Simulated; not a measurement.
**Geometry relaxation of Ta6VN8 (part 1 of 3)**

The run: geometry relaxation of Ta6VN8 (defect cell, 15 atoms in the cell). Method and program: DFT PBE, scalar-relativistic, plane waves, PAW, spin-polarised.

The structure derives from an entry of the Crystallography Open Database. It belongs to a series of runs on one base structure; here: V on a Ta site beside a Ta vacancy, charge +0, atoms relaxed. Figures and captions count atoms from 1; the log counts them from 0 in places.

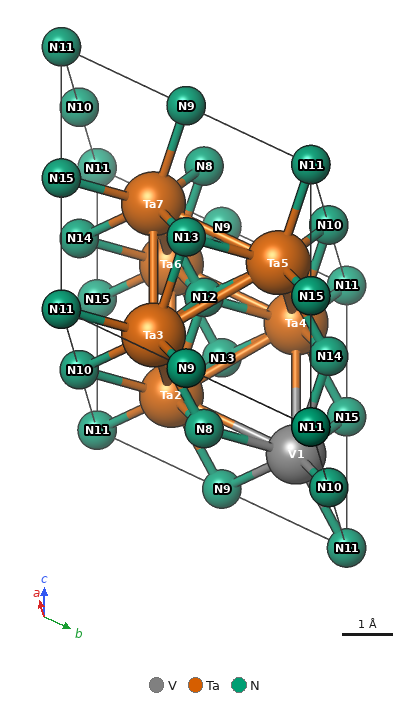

The structure as given in the input (ball-and-stick view of the cell of the calculation, seen at an oblique angle; atoms are numbered from 1 in the order of the input). An atom can appear more than once, as a periodic image.

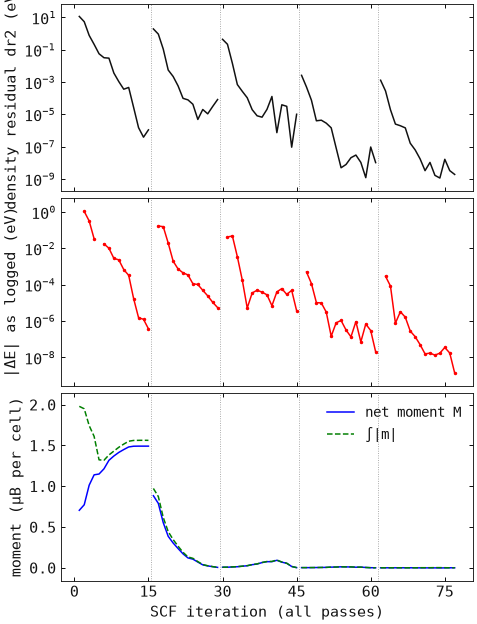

Convergence of the self-consistent field: density residual dr2, size of the energy change and magnetic moment against the SCF iteration. The dotted lines part the SCF passes of the relaxation: geometry steps, rejected trials and re-solves on a re-selected basis. The 5 passes take 14 to 16 iterations each, 77 in all. The net moment goes from 0.7 to 0.0 μB per cell, with excursions between 0.0 and 1.5 on the way, and ∫|m| falls to zero.

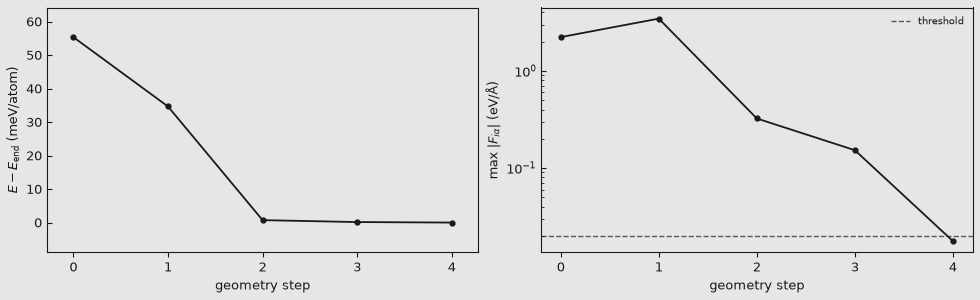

Progress of the relaxation, step by step (the first geometry is step 0 here and step 1 in the log).

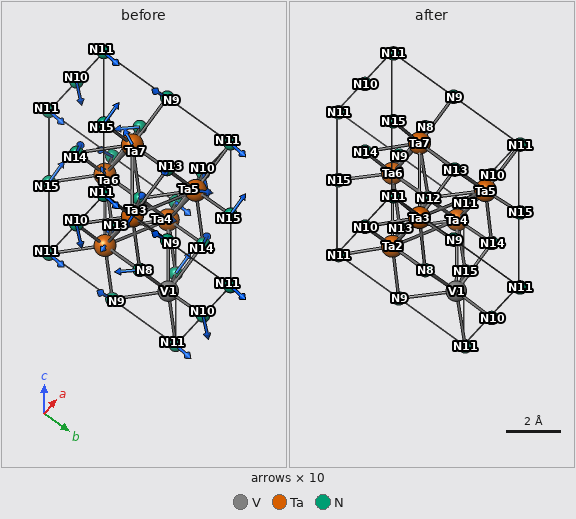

Before (left) and after (right) the relaxation, at one scale (ball-and-stick view of the cell of the calculation, seen at an oblique angle). The blue arrows give the displacements, magnified 10 times. The largest moves, 0.10 Å, are those of N8, N9, N10, N11, N14 and N15. Largest moves by element: N 0.10 Å, Ta 0.07 Å. V stays in place. The lattice vectors keep their values. Among the contacts that change: Ta3–Ta5 2.950 → 3.076 Å, Ta2–N10 2.236 → 2.155 Å, Ta2–Ta4 2.950 → 2.886 Å, Ta2–N12 2.236 → 2.300 Å. Among the angles that change: Ta3–N13–Ta5 82.5° → 85.9°, Ta5–N14–Ta7 82.5° → 79.3°, Ta4–N14–Ta5 80.8° → 83.1°. Over 4 geometry steps the energy falls by 55.3 meV per atom. The largest force component goes from 2.2 to 0.018 eV/Å. (Atoms are counted from 1 in the order of the input.)

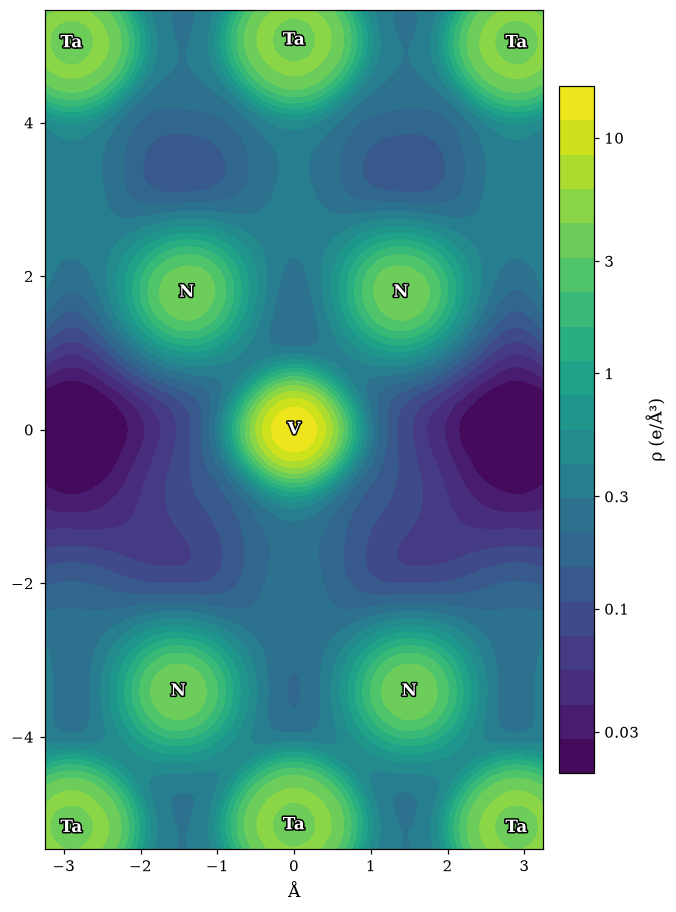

Valence charge density (pseudo) on the (011) plane of the calculation cell. V–N (2.27 Å): ρ is about 0.38 e/Å³ halfway. Ta–N (2.26 Å): the density is about 0.52 e/Å³ at the midpoint. Ta–N (2.30 Å): the density is about 0.46 e/Å³ at the midpoint. Away from the nuclei the density in this plane falls to 0.01 e/Å³ at its lowest. The fields are those of the smooth PAW valence density.

The input and output of the run follow.

Input
```yaml
crystal:
  lattice:
    - [0.0, 0.0, -5.7955432031]
    - [5.9003693593, 0.0, 0.0]
    - [-2.9501846797, -5.1098697569, 0.0]
  atoms:
    - { symbol: V, position: [0.25, 0.8333333333, 0.1666666667], spin: 2.0 }
    - { symbol: Ta, position: [0.25, 0.3333333333, 0.1666666667] }
    - { symbol: Ta, position: [0.75, 0.3333333333, 0.1666666667] }
    - { symbol: Ta, position: [0.25, 0.8333333333, 0.6666666667] }
    - { symbol: Ta, position: [0.75, 0.8333333333, 0.6666666667] }
    - { symbol: Ta, position: [0.25, 0.3333333333, 0.6666666667] }
    - { symbol: Ta, position: [0.75, 0.3333333333, 0.6666666667] }
    - { symbol: "N", position: [0.5, 0.5, 0.0] }
    - { symbol: "N", position: [0.0, 0.5, 0.0] }
    - { symbol: "N", position: [0.5, 0.0, 0.0] }
    - { symbol: "N", position: [0.0, 0.0, 0.0] }
    - { symbol: "N", position: [0.5, 0.5, 0.5] }
    - { symbol: "N", position: [0.0, 0.5, 0.5] }
    - { symbol: "N", position: [0.5, 0.0, 0.5] }
    - { symbol: "N", position: [0.0, 0.0, 0.5] }
basis:
  ecutwfc: 420
  xc_grid: 2
kpoints:
  mp_grid: { grid: [4, 5, 5], shift: [0.5, 0.0, 0.0] }
hamiltonian:
  xc: pbe
scf:
  occupations: { method: gaussian, width: 0.1 }
output:
  forces: true
  stress: false
  eigenvalues: true
  populations: true
  write_density: true
  write_potential: true
  elf: true
  volumetric_format: npy
magnetization:
  spin_polarized: true
relax:
  adjacent_minimum: "off"
  f_tol: 0.02
  max_steps: 60
```

Run as:
```bash
dft run input.yaml --threads 4 --pin off --max-ram 10240MiB --backend cpu --events-out ev --progress --plain --runs-dir out
```

Log
```
Engine: dft, aarch64-unknown-linux-gnu
Pseudopotentials: kind: paw
Pseudopotential: V, paw, valence charge 13, recommended cutoff 420 eV (normal), V.paw
Pseudopotential: Ta, paw, valence charge 13, recommended cutoff 420 eV (normal), Ta.paw
Pseudopotential: N, paw, valence charge 5, recommended cutoff 420 eV (normal), N.paw
Functional definition: PBE
  parameter kappa = 0.804
  parameter beta = 0.06672455060314922
  exchange = pbe_x(kappa = kappa, mu = beta*pi^2/3)
  correlation = pbe_c(beta = beta)
Crystal: 15 atoms, lattice volume = 174.736 Å³
Basis set: ecut = 420 eV, 3379 PW (Γ), exchange–correlation on 80×80×80 points (8 copies of the dense FFT grid, shifted against one another)
Bands: 82, of which v1, the nominal top of the filled ones, is band 66 counted from 1 (65 counted from 0)
Symmetry: 12 space group operations
Space group: P-6m2 (ITA 187), of the structure as read, at distance tolerance 5.6e-5 Å
Magnetic group: BNS 187.209 (UNI 1439), of the structure as read, at distance tolerance 5.6e-5 Å
k-points: 10 of 100 (time reversal used)
Non-local potential: V, projectors of the file, l = 0: 3, l = 1: 2, l = 2: 3, l = 3: 1
Non-local potential: Ta, projectors of the file, l = 0: 3, l = 1: 2, l = 2: 2, l = 3: 1
Non-local potential: N, projectors of the file, l = 0: 2, l = 1: 2, l = 2: 1
PAW form: soft (Blöchl's): semilocal exchange-correlation on the pseudo side does not see the compensation charge
PAW one-centre angular grid: V, 590 points (default); XC on 64 Gauss nodes
PAW one-centre angular grid: Ta, 590 points (default); XC on 64 Gauss nodes
PAW one-centre angular grid: N, 110 points (default); XC on 64 Gauss nodes
Initial density: superposition of atomic densities (chi_scale 0.1, normalization cell, long waves kept (reshape's long-wave potential 0.05 eV rms))
Starting moments: Σ|m| = 2 μB on 1 of 15 sites
Initial wavefunctions: pseudopotential atomic-orbital guess
Functional: x = pbe(κ = 0.804, μ = 0.2195149727645171), c = pbe(β = 0.06672455060314922)
SCF iter   1: F=—  HF=-65591.891917 eV  |F-HF|=—  |Δ(HF+E_count)|=         —  Δρ=3.65e-2 (↑3.65e-2 ↓3.10e-2)  dr2=1.14e1  dr2_m=4.31e-1  M=0.705 μB ∫|m|=1.980 μB  β_m=0.30  ethr=3.10e-3  ⟨swp⟩=5.7  Hψ=6376  notcnv=0
Mixer restart at iter 1: flushing history
preconditioner: auto → Kerker (q_TF=auto, 2.600 Å⁻¹)  [metal: Δε(μ)=0.031 eV  Ē_g=9.131 eV  σ=0.100 eV  W_gap=0.17  n_scr=58 (ndim 8)  ℏωp=24.3 eV  f_vac=0.002  D(μ)=7.01/eV (n_scr^D=70)]
spin=Collinear: Kerker preconditioning applied to the charge; magnetization (m = ρ↑ − ρ↓) channel mixes plain (no charge-response kernel on spin).
SCF iter   2: F=—  HF=-65590.831518 eV  |F-HF|=—  |Δ(HF+E_count)|=    1.06e0  Δρ=2.40e-2 (↑2.40e-2 ↓2.27e-2)  dr2=5.37e0  dr2_m=2.21e-1  M=0.773 μB ∫|m|=1.950 μB  β_m=0.55  ethr=3.10e-3  ⟨swp⟩=2.1  Hψ=2018  notcnv=0  defer=194
SCF iter   3: F=—  HF=-65590.516380 eV  |F-HF|=—  |Δ(HF+E_count)|=   3.15e-1  Δρ=1.04e-2 (↑7.35e-3 ↓1.04e-2)  dr2=7.62e-1  dr2_m=4.08e-2  M=1.013 μB ∫|m|=1.744 μB  β_m=0.71  ethr=3.10e-3  ⟨swp⟩=2.6  Hψ=2341  notcnv=0  defer=197
SCF iter   4: F=—  HF=-65590.483388 eV  |F-HF|=—  |Δ(HF+E_count)|=   3.30e-2  Δρ=5.79e-3 (↑5.79e-3 ↓4.33e-3)  dr2=2.13e-1  dr2_m=2.43e-2  M=1.140 μB ∫|m|=1.612 μB  β_m=0.80  ethr=5.81e-4  ⟨swp⟩=2.6  Hψ=2724  notcnv=0  defer=201
SCF iter   5: F=—  HF=-65590.515948 eV  |F-HF|=—  |Δ(HF+E_count)|=         —  Δρ=8.33e-3 (↑8.33e-3 ↓5.80e-3)  dr2=5.55e-2  dr2_m=7.37e-2  M=1.150 μB ∫|m|=1.324 μB  β_m=0.80  ethr=1.62e-4  ⟨swp⟩=2.1  Hψ=2846  notcnv=0  defer=196
Mixer restart at iter 5: flushing history
SCF iter   6: F=—  HF=-65590.533125 eV  |F-HF|=—  |Δ(HF+E_count)|=   1.72e-2  Δρ=4.37e-3 (↑4.37e-3 ↓3.30e-3)  dr2=3.16e-2  dr2_m=2.13e-2  M=1.214 μB ∫|m|=1.319 μB  β_m=0.90  ethr=4.24e-5  ⟨swp⟩=2.0  Hψ=2943  notcnv=0  defer=196
SCF iter   7: F=—  HF=-65590.543140 eV  |F-HF|=—  |Δ(HF+E_count)|=   1.00e-2  Δρ=2.32e-3 (↑2.10e-3 ↓2.32e-3)  dr2=2.98e-2  dr2_m=2.10e-3  M=1.318 μB ∫|m|=1.384 μB  β_m=0.79  ethr=2.41e-5  ⟨swp⟩=2.0  Hψ=2439  notcnv=0  defer=196
SCF iter   8: F=—  HF=-65590.540376 eV  |F-HF|=—  |Δ(HF+E_count)|=   2.76e-3  Δρ=7.79e-4 (↑6.00e-4 ↓7.79e-4)  dr2=3.55e-3  dr2_m=3.11e-4  M=1.371 μB ∫|m|=1.431 μB  β_m=0.89  ethr=2.27e-5  ⟨swp⟩=2.0  Hψ=2399  notcnv=0  defer=196
SCF iter   9: F=—  HF=-65590.542663 eV  |F-HF|=—  |Δ(HF+E_count)|=   2.29e-3  Δρ=4.06e-4 (↑3.57e-4 ↓4.06e-4)  dr2=1.05e-3  dr2_m=1.45e-4  M=1.415 μB ∫|m|=1.478 μB  β_m=0.95  ethr=2.71e-6  ⟨swp⟩=2.0  Hψ=2870  notcnv=0  defer=196
SCF iter  10: F=—  HF=-65590.543331 eV  |F-HF|=—  |Δ(HF+E_count)|=   6.68e-4  Δρ=2.22e-4 (↑2.20e-4 ↓2.22e-4)  dr2=3.55e-4  dr2_m=4.34e-5  M=1.450 μB ∫|m|=1.517 μB  β_m=0.97  ethr=8.02e-7  ⟨swp⟩=2.0  Hψ=2827  notcnv=0  defer=196
SCF iter  11: F=—  HF=-65590.543654 eV  |F-HF|=—  |Δ(HF+E_count)|=   3.23e-4  Δρ=2.24e-4 (↑1.98e-4 ↓2.24e-4)  dr2=4.56e-4  dr2_m=2.90e-6  M=1.482 μB ∫|m|=1.552 μB  β_m=0.97  ethr=2.71e-7  ⟨swp⟩=3.0  Hψ=2979  notcnv=0  defer=196
SCF iter  12: F=—  HF=-65590.543671 eV  |F-HF|=—  |Δ(HF+E_count)|=   1.69e-5  Δρ=8.20e-5 (↑8.20e-5 ↓7.71e-5)  dr2=2.64e-5  dr2_m=8.10e-6  M=1.491 μB ∫|m|=1.562 μB  β_m=0.91  ethr=2.71e-7  ⟨swp⟩=2.0  Hψ=2863  notcnv=0  defer=196
SCF iter  13: F=—  HF=-65590.543669 eV  |F-HF|=—  |Δ(HF+E_count)|=   1.51e-6  Δρ=3.33e-5 (↑2.60e-5 ↓3.33e-5)  dr2=1.47e-6  dr2_m=1.26e-6  M=1.492 μB ∫|m|=1.563 μB  β_m=0.96  ethr=2.01e-8  ⟨swp⟩=2.0  Hψ=2204  notcnv=0  defer=196
SCF iter  14: F=—  HF=-65590.543670 eV  |F-HF|=—  |Δ(HF+E_count)|=   1.23e-6  Δρ=9.25e-6 (↑9.25e-6 ↓7.77e-6)  dr2=3.80e-7  dr2_m=7.63e-8  M=1.492 μB ∫|m|=1.564 μB  β_m=0.98  ethr=1.12e-9  ⟨swp⟩=2.5  Hψ=2823  notcnv=0  defer=196
SCF iter  15: F=-65590.543670 eV  HF=-65590.543671 eV  |F-HF|=9.17e-7  |Δ(HF+E_count)|=   3.69e-7  Δρ=1.07e-5 (↑1.07e-5 ↓9.84e-6)  dr2=1.08e-6  dr2_m=2.33e-8  M=1.492 μB ∫|m|=1.563 μB  ethr=2.90e-10  ⟨swp⟩=18.1  Hψ=13753  notcnv=0
SCF 1 converged in 15 iterations: F = -65590.543670 eV  dr2 = 1.08e-6
  greatest PAW one-centre occupation: 1.000 electrons in one spin orbital (limit 2), on the V atom at site 0 (counted from 0), in its partial waves of l = 0
relax step   1: F+E_penalty+E_count = -65590.54366993 eV  Δ(F+E_penalty+E_count) = +0.000e0 eV  max|allowed force component| = 2.232e0 eV/Å  Δτ_max = 0.0000 Å  (15 SCF iters, dr2 threshold 1.00e-5 eV, accepted)
Initial density: handed on by an earlier stage of this run
Starting moments: Σ|m| = 2 μB on 1 of 15 sites; this step starts from the density that it was given
Initial wavefunctions: those handed on with the density
iter 1 solved again at ethr=1.42e-3 eV; its pass at ethr=3.10e-3 eV (dr2=1.86e0 eV) is discarded
```

Timing: the PBE relaxation behind this (15 atoms in its input) needed 2.2 min of wall time on 4 threads of Arm Neoverse V1, with a peak memory of 0.75 GiB. The host was shared, and the program was a development build.
